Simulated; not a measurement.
# Charge state −1 of vanadium_Ca in CaC2 (C2/m), part 2 of 2

Wanted: the geometry of vanadium_Ca at charge −1 in CaC2 (C2/m), and the states that it brings. We take a cell of 48 host atoms with 1 Ca taken out and 1 V put in.

Plane-wave PAW DFT, r2SCAN; relaxation and single points of a defect supercell at fixed charge in a uniform background.

So far: The structure; Relaxation, r2SCAN.

## Step 2: Relaxation, r2SCAN (continued)

Level of this step: plane-wave PAW DFT, r2SCAN; relaxation of all atoms of a defect supercell at fixed charge in a uniform background.

The steps of the relaxation:

```
step  energy less that of the first step (eV)  largest force component (eV/Å)
   1                                   0.0000                          8.9994
   2                                  -4.4407                          1.3513
   3                                  -4.9995                          1.4641
   4                                  -5.2601                          1.3756
   5                                  -5.3992                          0.6854
   6                                  -5.4113                          0.3978
   7                                  -5.4328                          0.2446
   8                                  -5.4688                          0.2528
   9                                  -5.4432                          0.1923
  10                                  -5.4883                          0.0426
  11                                  -5.4849                          0.1010
  12                                  -5.4920                          0.0407
  13                                  -5.4924                          0.1039
  14                                  -5.4930                          0.0497
  15                                  -5.4932                          0.0047
  16                                  -5.4932                          0.0048
```

Relaxation steps 9, 11 were tried and not accepted.

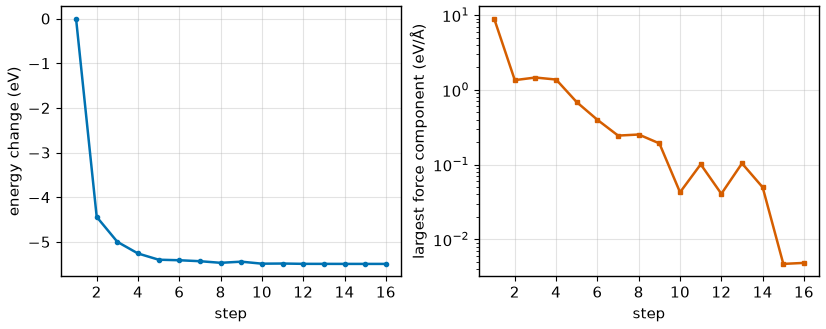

Energy and largest force along the relaxation.

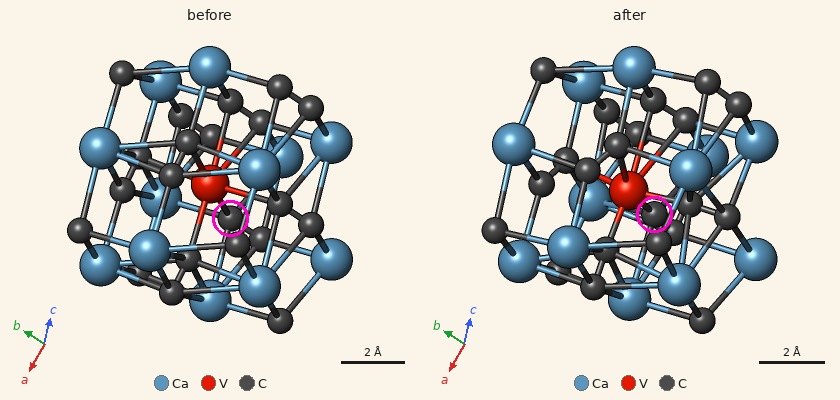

Before and after: the atoms that start within 5 Å of the centre. C23, which moves most, is ringed if it is among them.

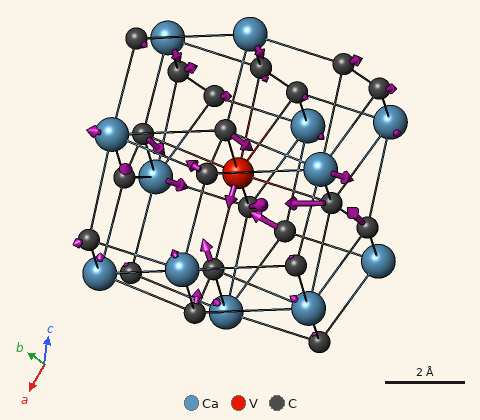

Displacements in the relaxation from the typed sites near the centre, exaggerated, the mean shift taken out; the longest in the cell stands for 0.60 Å.

The atoms that moved most (Å, from the sites as typed, ahead of the random displacement, the mean shift of all atoms taken out):

```
atom      dx      dy      dz  length
 C23   0.052  -0.571   0.180   0.601
 C19   0.052   0.571   0.181   0.601
 C25   0.252  -0.132   0.256   0.383
 C29   0.252   0.132   0.256   0.383
 C44  -0.244  -0.048  -0.214   0.328
 C48  -0.244   0.048  -0.214   0.328
 Ca2  -0.155   0.000  -0.278   0.318
  V6  -0.242   0.000   0.160   0.290
```

The largest force component ends at 0.0048 eV/Å, within the tolerance of 0.01 eV/Å. The energy fell by 5.49 eV, counted from the randomly displaced start.

Neighbours of V6 at the end:

```
atom  distance (Å)
 C45         2.059
 C19         2.065
 C23         2.066
 C48         2.587
 C44         2.587
 C34         2.818
 C38         2.819
 C22         3.001
 C27         3.033
```

## Step 3: Single point on the relaxed structure

This run also reports how far each state near the gap is spread, and the spin density at the nuclei.

qm1_M2.point/input.yaml reads:

```yaml
crystal:
  checkpoint: "../qm1_M2.relax_smeared.run"
  host: checkpoint
total_charge: -1
basis:
  ecutwfc: 500
  xc_grid: 2
hamiltonian:
  xc: r2scan
kpoints:
  mp_grid: { grid: [1, 1, 1] }
magnetization:
  spin_polarized: true
  initial_magnetization: 2
  spin_locking: { lock_magnetization: hard }
scf:
  occupations: { method: fermi_dirac, width: 0.01 }
  max_iter: 60
output:
  forces: true
  eigenvalues: true
  charged_corrections:
    epsilon: [[4.32, 0.0, -0.05], [0.0, 3.7, 0.0], [-0.05, 0.0, 4.23]]
    static_epsilon: [[8.89, 0.0, 0.78], [0.0, 9.15, 0.0], [0.78, 0.0, 9.66]]
    defect_position: [0.626713, 0.525162, 0.398449]
  eigenstates: { localisation: true }
  populations: true
  efg: {}
  band_densities: [{ bands: [v1, v1] }, { bands: [c1, c1] }]
  write_density: true
  write_potential: true
  volumetric_format: npy
checkpoint:
  read: "../qm1_M2.relax_smeared.run"
  write: "../qm1_M2.point.run"
  compress: false
  write_wavefunctions: false
  write_every: 100000
```

On the command line:

```console
$ dft run input.yaml --threads 4 --pin off --max-ram 7536MiB --backend cpu --events-out ev --progress --plain --runs-dir out
```

Numbers of over 12 decimals in the logs are rounded to 6 here.

The log of the run:

```text
[...]
crystal.checkpoint: the structure is that of <dir>, a `relax` run, at its step 16: its result, under r2scan at a charge of -1 e; 48 atoms read, 1 with a starting moment; crystal.structure_sha256 for this input is
[...]
Crystal: 48 atoms, lattice volume = 775.377 Å³
Basis set: ecut = 500 eV, 19671 PW (Γ), exchange–correlation on 180×144×180 points (8 copies of the dense FFT grid, shifted against one another)
Bands: 195, of which v1, the nominal top of the filled ones, is band 146 counted from 1 (145 counted from 0)
Symmetry: 1 space group operations
[...]
k-points: 1
[...]
Stability of the state it starts from, as read at its close in the collinear treatment: not read, because the mixer in use, unlike msr1, does not test its closes by its own steps (another_mixer); its run was given moments
Starting moments: Σ|m| = 2 μB on 1 of 48 sites; this step starts from the density that it was given
[...]
SCF iter   1: F=—  HF=-38292.988389 eV  |F-HF|=—  |Δ(HF+E_count)|=         —  Δρ=7.42e-7 (↑7.42e-7 ↓5.69e-7)  dr2=2.22e-8  dr2_τ=7.70e-11  dr2_m=1.64e-10  M=2.000 μB ∫|m|=3.167 μB  β_m=1.20  ethr=2.41e-11  ⟨swp⟩=3.0  Hψ=953  notcnv=0
[...]
SCF iter   2: F=-38292.988389 eV  HF=-38292.988389 eV  |F-HF|=1.16e-10  |Δ(HF+E_count)|=  6.18e-10  Δρ=7.48e-7 (↑7.48e-7 ↓4.16e-7)  dr2=8.91e-9  dr2_τ=1.50e-10  dr2_m=6.76e-10  M=2.000 μB ∫|m|=3.167 μB  ethr=7.61e-12  ⟨swp⟩=7.5  Hψ=1665  notcnv=0
SCF 1 converged in 2 iterations: F = -38292.988389 eV  dr2 = 8.91e-9
[...]
this state was not tested for a lower state beside it, because the mixer in use, unlike msr1, does not test its closes by its own steps (another_mixer; see scf.mixing.algorithm and scf.lower_state_search)
SCF converged after 2 iterations
Magnetization: 2.0000 μB (147.0000 up, 145.0000 down)
Absolute magnetization: 3.1738 μB (∫|ρ↑−ρ↓|, with the PAW one-centre terms)
[...]
Per-site moments (μB) at R_I (Å): [(-0.00343531, 1.056163), (-0.012631, 1.062353), (0.00103597, 1.067258), [... 45 left out ...]
Free energy (F): -38292.988389 eV
[...]
Internal energy: -38292.988389 eV  (E = F + TS)
E sigma→0 (E₀):  -38292.988389 eV
Fermi energy:    7.124726 (↑ 6.786058, ↓ 7.124726) eV
[...]
--- Forces (eV/Å), atoms counted from 1 ---
  atom   1  Ca     0.00005365     0.00005670    -0.00078524
  atom   2  Ca     0.00061813     0.00014743    -0.00085639
  [... 3 atoms left out ...]
  atom   6  V     -0.00009908     0.00073522     0.00260480
  [... 12 atoms left out ...]
  atom  19  C     -0.00002473    -0.00014365    -0.00082937
  [... 2 atoms left out ...]
  atom  22  C     -0.00233071    -0.00019506    -0.00490516
  atom  23  C      0.00036708    -0.00002927    -0.00031821
  [... 3 atoms left out ...]
  atom  27  C      0.00384093    -0.00026640     0.00199837
  [... 6 atoms left out ...]
  atom  34  C     -0.00008238     0.00072473     0.00203379
  [... 3 atoms left out ...]
  atom  38  C     -0.00006303    -0.00026031     0.00182379
  [... 5 atoms left out ...]
  atom  44  C     -0.00018114     0.00060264    -0.00251366
  atom  45  C     -0.00167297    -0.00037855     0.00052719
  [... 2 atoms left out ...]
  atom  48  C     -0.00034939    -0.00030445    -0.00256058
  max |Σ_I F_I| component: 5.89e-3 eV/Å
--- PAW observables at the nuclei: V_zz in 10²¹ V/m², potentials from the cell's mean, atoms counted from 1 ---
  [... 10 lines on atoms farther from the defect left out ...]
  atom   6  V  V_zz =    +2.889217   η = 0.5265   by run symmetry: allowed
            electrostatic potential = -2686.655914 V   contact ρ = 65927.217335 e/Å³   contact ρ_s (e/Å³): all electrons -1.151981, valence +2.076279
  [... 24 lines on atoms farther from the defect left out ...]
  atom  19  C  V_zz =    -6.033944   η = 0.1361   by run symmetry: allowed
[...]
atom  22  C  V_zz =    -6.341054   η = 0.0562   by run symmetry: allowed
[...]
atom  23  C  V_zz =    -6.033877   η = 0.1361   by run symmetry: allowed
[...]
atom  27  C  V_zz =    -6.683888   η = 0.1020   by run symmetry: allowed
[...]
atom  34  C  V_zz =    -6.525881   η = 0.0355   by run symmetry: allowed
[...]
atom  38  C  V_zz =    -6.525766   η = 0.0354   by run symmetry: allowed
[...]
atom  44  C  V_zz =    -6.747085   η = 0.0779   by run symmetry: allowed
[...]
atom  45  C  V_zz =    -6.316116   η = 0.0096   by run symmetry: allowed
[...]
atom  48  C  V_zz =    -6.746997   η = 0.0779   by run symmetry: allowed
[...]
F Makov-Payne    = n/a  (the rows are of the electrons' constant alone; dft place-levels tells what screens the charge)
[...]
--- Band table (eV) ---
[...]
--- Löwdin populations: 48 sites ---
  site symbol       q [e]    m [muB]
     0     Ca      8.3537    -0.0003
     1     Ca      8.3368    -0.0018
  [... 3 atoms left out ...]
     5      V     12.0943     2.0909
  [... 12 atoms left out ...]
    18      C      4.5202    -0.1206
  [... 2 atoms left out ...]
    21      C      4.7315     0.0063
    22      C      4.5202    -0.1206
  [... 3 atoms left out ...]
    26      C      4.6752    -0.0081
  [... 6 atoms left out ...]
    33      C      4.7396    -0.0111
  [... 3 atoms left out ...]
    37      C      4.7397    -0.0111
  [... 5 atoms left out ...]
    43      C      4.6902    -0.0185
    44      C      4.5467    -0.0994
  [... 2 atoms left out ...]
    47      C      4.6902    -0.0185
  spilling = 0.012581 (of n_electrons = 292.000000)
--- Band densities, each state counted as filled ---
  window                                       electrons  max residual (eV)  cut levels
  bands: [v1, v1]                    1.000000 + 1.000000             3.3e-5           0
  bands: [c1, c1]                    1.000000 + 1.000000             3.5e-5           0
```

Run time: 18 s. Hardware: 4 threads of Intel Xeon Platinum 8488C (Sapphire Rapids), shared host; peak memory 1.9 GiB.

States next to the filling edge at the first k-point, on the run's own zero (eigenstates.tsv). The participation number counts the atoms that a state is spread over, of 48; bands count from 0.

```
spin  band  energy (eV)  occupation  participation  largest share on  share
down   139        3.814        1.00           25.5               C43   0.07
down   140        3.851        1.00           18.2               C39   0.13
down   141        3.889        1.00           10.8               C44   0.15
down   142        3.978        1.00           17.8               C48   0.11
down   143        4.011        1.00           12.4               C25   0.13
down   144        6.897        1.00           14.9                V6   0.19
down   145        7.358        0.00           16.9               C40   0.13
down   146        7.361        0.00           18.2                V6   0.15
down   147        7.537        0.00           24.2               C43   0.08
down   148        7.603        0.00           19.1               C42   0.10
down   149        7.934        0.00           31.8               C18   0.06
  up   141        3.870        1.00           10.6               C44   0.15
  up   142        3.975        1.00           17.5               C44   0.11
  up   143        4.008        1.00           12.4               C25   0.14
  up   144        5.858        1.00            2.4                V6   0.64
  up   145        5.866        1.00            2.3                V6   0.65
  up   146        6.044        1.00            3.1                V6   0.56
  up   147        7.528        0.00           21.9               C43   0.08
  up   148        7.607        0.00           19.0               C42   0.10
  up   149        7.719        0.00           22.1               C36   0.09
  up   150        7.814        0.00           38.5                V6   0.05
  up   151        7.870        0.00           27.4              Ca12   0.08
```

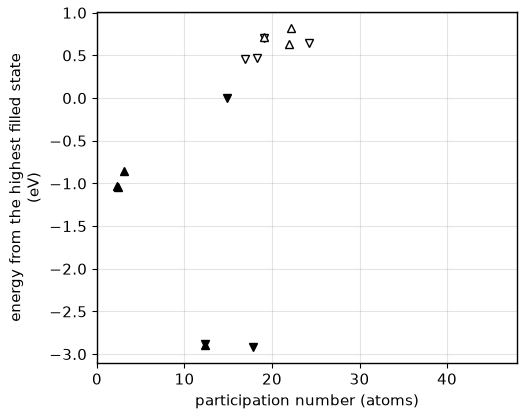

States next to the filling edge at the first k-point: energy against spread. Filled marks are occupied, open marks empty; triangles up and down are the spins.

Under r2SCAN at the zone centre alone, the highest filled state is spin down, spread over 15 of 48 atoms, and the lowest empty one, 0.46 eV above it, is spin down, spread over 17 of 48 atoms.

Valence electrons by atom (Löwdin), nearest atoms first, with the excess over far atoms of the same element, which can also hold differences between inequivalent host sites (the log counts sites from 0):

```
atom  distance from the centre (Å)  electrons  excess
  V6                          0.29     12.094       -
 C19                          2.09      4.520  -0.205
 C23                          2.09      4.520  -0.205
 C45                          2.35      4.547  -0.178
 C44                          2.53      4.690  -0.035
 C48                          2.53      4.690  -0.035
 C22                          2.71      4.732   0.007
 C27                          2.76      4.675  -0.050
```

The largest moments in the atoms' spheres: V6 1.49, C40 0.04, C23 -0.03, C19 -0.03, C45 -0.03, C25 0.03 μB.

Contact couplings A = (2/3) μ0 ge μB gN μN ρs / (2S h), for each element's most abundant magnetic isotope:

```
atom  isotope  distance from the centre (Å)  contact spin density (e/Å³)  A (MHz)
  V6      51V                          0.29                        -1.15   -100.5
 C45      13C                          2.35                       -0.347    -28.9
 C23      13C                          2.09                       -0.341    -28.4
 C19      13C                          2.09                       -0.341    -28.4
 C29      13C                          3.36                       0.0558      4.6
 C25      13C                          3.35                       0.0557      4.6
 C40      13C                          3.62                       0.0542      4.5
Ca12     43Ca                          4.79                       -0.187      4.2
 C34      13C                          2.88                       0.0452      3.8
 C38      13C                          2.87                       0.0452      3.8
```

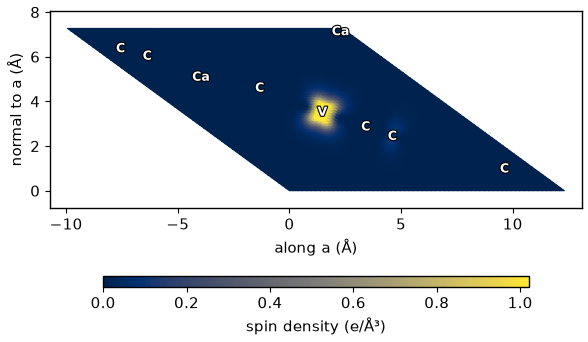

Spin density in the ac plane at fractional y = 0.525, through the centre, with atoms of Ca and V and C within 0.45 Å of it.

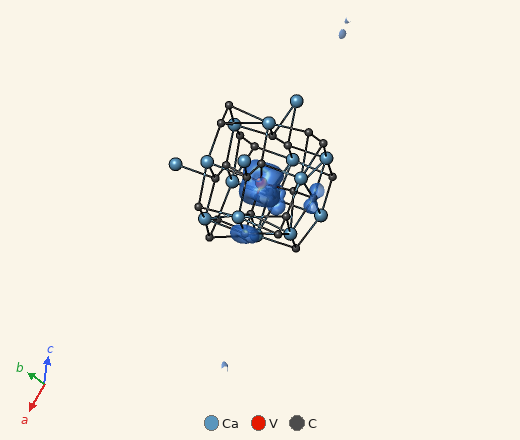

Surface of spin density = 0.024 e/Å³, which holds about 70 % of the integral of its size. Atoms within 5.5 Å of the centre are drawn.

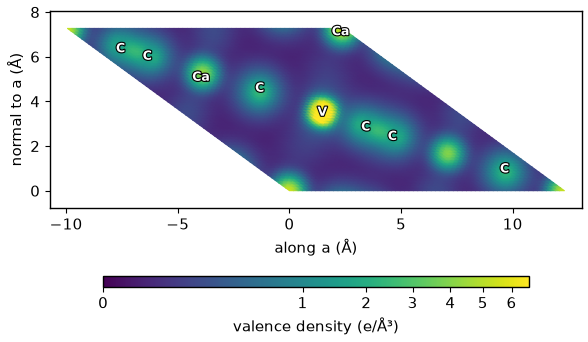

Valence density in the ac plane at fractional y = 0.525, through the centre, with atoms of Ca and V and C within 0.45 Å of it. It is the smooth field of the valence electrons, not physical close to the nuclei. The colour scale is stretched toward low values.

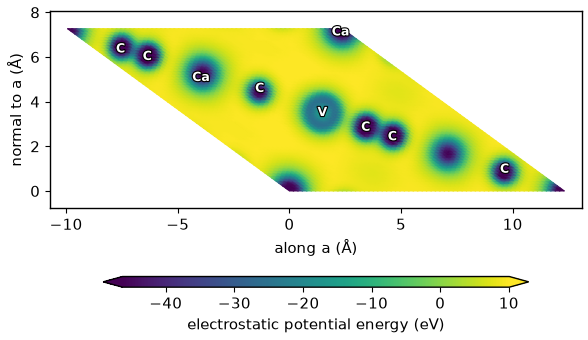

Electrostatic potential energy in the ac plane at fractional y = 0.525, through the centre, with atoms of Ca and V and C within 0.45 Å of it. With pseudopotentials it is smooth inside the atoms' cores, unlike the true potential.

From the caveats of place-levels on the r2SCAN run of this state at the zone centre alone, each cut to its opening words:

- charge −1 (2 μB): it parts from the run at its places by a charge that spreads by about 2.2 Å along one vector (1.2 Å or more is wide), by its potential at epsilon [[4.32, 0, [...]
- charge −1 (2 μB): its only k-point is the zone centre, where a defect's energies can be off by tenths of an eV or more
- charge −1 (2 μB): flagged: stability check not made

## Step 4: Outcome

| Item | Value |
| --- | --- |
| charge | −1 |
| total moment | 2.00 μB, locked in the input |
| energy gained in the first finished relaxation of this state as set up | 5.49 eV, from the randomly displaced start |
| largest displacement from the ideal sites | 0.60 Å |
| neighbours of V6 | C 2.06, C 2.07, C 2.07, C 2.59, C 2.59, C 2.82, C 2.82 Å |
| move of V6 off its site | 0.29 Å |
| highest filled state at the first k-point | spin down, spread over 15 of 48 atoms |
| lowest empty state at the first k-point | 0.46 eV above it, spin down, spread over 17 of 48 atoms |
| largest moment in an atom's sphere | 1.49 μB on V6 |

At charge −1 the cell relaxes by 5.49 eV from its start (a figure that depends in part on that start) in its first finished relaxation; after the last one (r2SCAN) atoms stand up to 0.60 Å from the ideal sites; at the first k-point the highest filled state is spread over 15 of 48 atoms and the lowest empty one lies 0.46 eV above it. place-levels (r2SCAN) holds charge −1 at 2 μB (lowest) and 0 μB (0.77 eV over the lowest). The energy fell by 5.493 eV from the randomly displaced start; against the sites as typed, C23 ends farthest off, by 0.60 Å, once the mean shift is taken out. Against a neutral run at the same places, place-levels reads the difference in charge as wide (2.20 Å where it is widest against the cell, wide from 1.17 Å); the carrier so read can be that of either run. Keep in mind: sampling at the zone centre alone can move energies of charged and open-shell states by tenths of an eV or more in cells of this size; the images are only 7.6 Å apart; r2SCAN makes the gap too small and tends to spread out bound carriers.

[Logs are printed without paths, hosts, clocks, repeated set-up lines and the standing remarks that a program may print on its own settings, such as how far it seeks lower states.]

[Hosts, paths, dates, database ids (printed as entryN), source tags and the programs' standing remarks are cut or masked in the printed files.]

[A defect's name tells the site on which it was built; relaxed atoms can leave that site.]

[For some hosts the program warned that the k-mesh of the response run may be too coarse for force constants and the static dielectric constant; such warnings are not shown here.]
